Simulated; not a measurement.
In doubt: masses and optical values from hybrid runs of this build are listed as unsure (in some of the runs), which bears on the screening that GW takes from such a start.

The crystal is ZrSe2 (P-3m1).

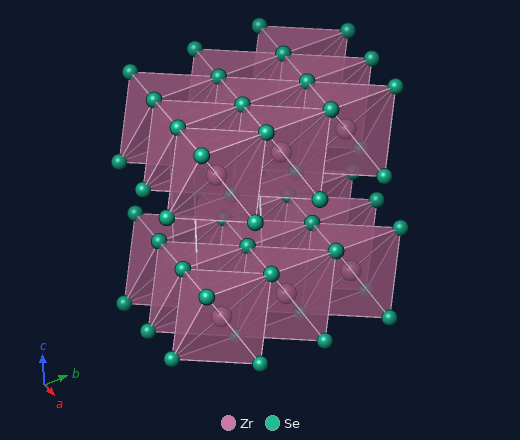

The structure (zirconium pink, selenium teal). 2×2×1 cells are drawn. Some periodic images of atoms are drawn too.

The structure is trigonal, space group P-3m1 (No. 164). The conventional cell has a = 3.766 Å, b = 3.766 Å, c = 6.150 Å, α = 90.00°, β = 90.00°, γ = 120.00°. Zr has 6 Se at 2.69 Å nearest. Se has 3 Zr at 2.69 Å nearest. Farther neighbours and most contacts between anions are not listed.

```yaml
crystal:
  lattice:
    - [3.76600, 0.00000, 0.00000]
    - [-1.88300, 3.26145, 0.00000]
    - [0.00000, 0.00000, 6.15000]
  atoms:
    - { symbol: Zr, position: [0.00000, 0.00000, 0.00000] }
    - { symbol: Se, position: [0.66667, 0.33333, 0.74195] }
    - { symbol: Se, position: [0.33333, 0.66667, 0.25805] }
```

Geometry: measured lattice cell, ions relaxed with PBE; the structure entry is the Materials Project's. The runs that relaxed it are not among those shown.

Gaps computed with an electronic-structure code without a self-energy: HSE06 0.85 eV, PBE0 1.51 eV and LDA 0.13 eV.

Estimate the G0W0@HSE06 gap with 6×6×4 mesh, 225 empty bands, screening to 120 eV, PAW set soft_1 files.

About 1.07 eV: on its mesh the run moves the gap from 0.84 eV by +0.23 eV. Among the scalar-relativistic levels given, HSE06 is nearest (−0.22 eV). Bands and cutoff are finite, so the gap is not at the basis limit. The miss can reach some tenths of an eV and take either sign; the mesh is an error of its own. The 6×6×4 mesh is coarse for this cell (its supercell is 23 Å along the shortest edge). The RPA ε∞ on it, from the HSE06 start, is 5.75 and 12.28; such meshes misread the long-range screening, most where the gap is narrow. The many-body steps are scalar-relativistic: spin-orbit coupling is not in them.

Measured cost of this study's runs, whether or not they are used above (ZrSe2, 3 atoms, cutoff 420 eV), all on 1 × NVIDIA H100 80GB HBM3 (shared by up to 6 runs) with 3 threads of AMD EPYC 7R13 (Zen 3), shared host:

| run | level | k-mesh | empty bands | screening cutoff | frequencies | wall time |
| --- | --- | --- | --- | --- | --- | --- |
| SCF and bands | HSE06 | 6×6×2 | – | – | – | 18 s |
| G0W0 | HSE06 | 6×6×4 | 225 | 120 eV | contour deformation | 97 s |
| SCF and bands | PBE0 | 6×6×2 | – | – | – | 23 s |
| SCF and bands | LDA | 12×12×4 | – | – | – | 7.9 s |

[Paths, hosts, dates, memory and timing lines, banners, echoed tables and standing remarks are left out of the program output.]

[Logs are printed without paths, hosts, clocks, repeated set-up lines and the standing remarks that a program may print on its own settings, such as how far it seeks lower states.]

[Runs of the session that timed out or met a known fault of the program may be left out.]

[Cells called generated may have been cut or substituted from an entry of the Crystallography Open Database or the Materials Project.]

[Hosts, paths, dates, database ids (printed as entryN), source tags and the programs' standing remarks are cut or masked in the printed files.]
